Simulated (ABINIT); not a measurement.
A series of runs on CaF2 (Fluorite).

It takes space group Fm-3m (No. 225, cubic). The conventional cell has a = 5.462 Å, b = 5.462 Å, c = 5.462 Å, α = 90.00°, β = 90.00°, γ = 90.00°. Nearest to Ca lie 8 F at 2.37 Å. F has 4 Ca at 2.37 Å nearest. Farther neighbours and most contacts between anions are not listed.

```xyz
3
Lattice="0.0000 2.7310 2.7310 2.7310 0.0000 2.7310 2.7310 2.7310 0.0000" Properties=species:S:1:pos:R:3 pbc="T T T"
Ca    0.0000    0.0000    0.0000
F     1.3655    1.3655    1.3655
F     4.0965    4.0965    4.0965
```

The cell and positions come from the Crystallography Open Database and are kept as given unless a step says otherwise.

Binding of the lowest exciton below the direct gap on several meshes. The term is the screened Coulomb energy of one cell of the mesh. Program: ABINIT 10.8.3.

```tsv
run	mesh cell's Coulomb term (eV)	binding (eV)
12×12×12	0.4359	0.993
10×10×10	0.5231	0.998
8×8×8	0.6539	1.012
4×4×4	1.308	1.371
```

Fit the values against the mesh cell's Coulomb term by a straight line and predict the withheld run, 6×6×6 (mesh cell's Coulomb term = 0.8719). How good is the prediction?

Least squares: the means are x = 0.7302 and y = 1.094 eV; Σ(x − x̄)(y − ȳ) = 0.216 and Σ(x − x̄)² = 0.4689, so the slope is 0.4607.

binding: 0.757 +0.4607 x eV, with an r.m.s. residual of 0.029 eV. It predicts 1.159 eV; the run gave 1.087 eV, a miss of −0.072 eV, 19 % of the range of the series. The form is too simple for this series.

With all rows in place the slope between neighbours lies between +0.06675 and +0.6511, so the series is no line and its intercept is not to be trusted; the two rows nearest to it give 0.963 eV.

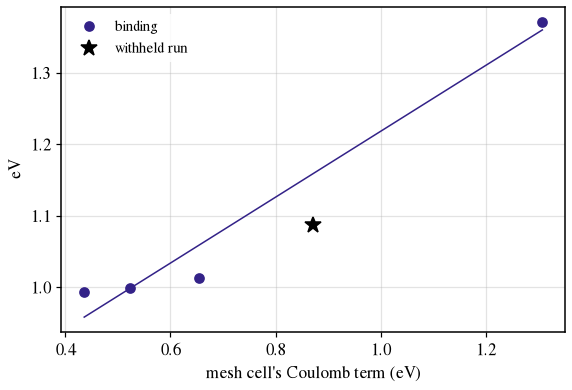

The fit and the withheld run.

Limits: not at the basis limit; coarse k mesh.

Wall times in the study that this comes from, which may hold more runs than are used here (ABINIT, PBE, CaF2, 3 atoms, cutoff 36 Ha), all on 4 MPI ranks of Arm Neoverse V2, shared host:

| run | k-mesh | bands | empty bands | screening cutoff | wall time |
| --- | --- | --- | --- | --- | --- |
| SCF | 6×6×6 | – | – | – | 7.6 s |
| states at fixed density | 4×4×4 | 112 | – | – | 31 s |
| BSE | 4×4×4 | 13 | 1 | 3 Ha | 2.3 s |
| states at fixed density | 6×6×6 | 24 | – | – | 5 s |
| BSE | 6×6×6 | 13 | 1 | 3 Ha | 6.3 s |
| states at fixed density | 8×8×8 | 24 | – | – | 8.2 s |
| BSE | 8×8×8 | 13 | 1 | 3 Ha | 31 s |
| states at fixed density | 10×10×10 | 24 | – | – | 11 s |
| BSE | 10×10×10 | 13 | 1 | 3 Ha | 2.6 min |
| states at fixed density | 12×12×12 | 24 | – | – | 16 s |
| BSE | 12×12×12 | 13 | 1 | 3 Ha | 11 min |

Each time is that of one step. Some steps read the files of earlier runs, which need not all be listed here.

[Paths, hosts, dates, memory and timing lines, banners, echoed tables and standing remarks are left out of the program output.]

[Logs are printed without paths, hosts, clocks, repeated set-up lines and the standing remarks that a program may print on its own settings, such as how far it seeks lower states.]

[Runs of the session that timed out or met a known fault of the program may be left out.]

[Hosts, paths, dates, database ids (printed as entryN), source tags and the programs' standing remarks are cut or masked in the printed files.]

[G0W0 gaps are taken among the corrected bands and points alone; a level outside them can change the order at an edge.]

[Where the unnamed code stands beside ABINIT at settings called matched, ABINIT's density can come from a denser mesh and the files from another edition; pairs whose starting gaps differed by over 0.03 eV were left out, so agreement reads better than it is.]
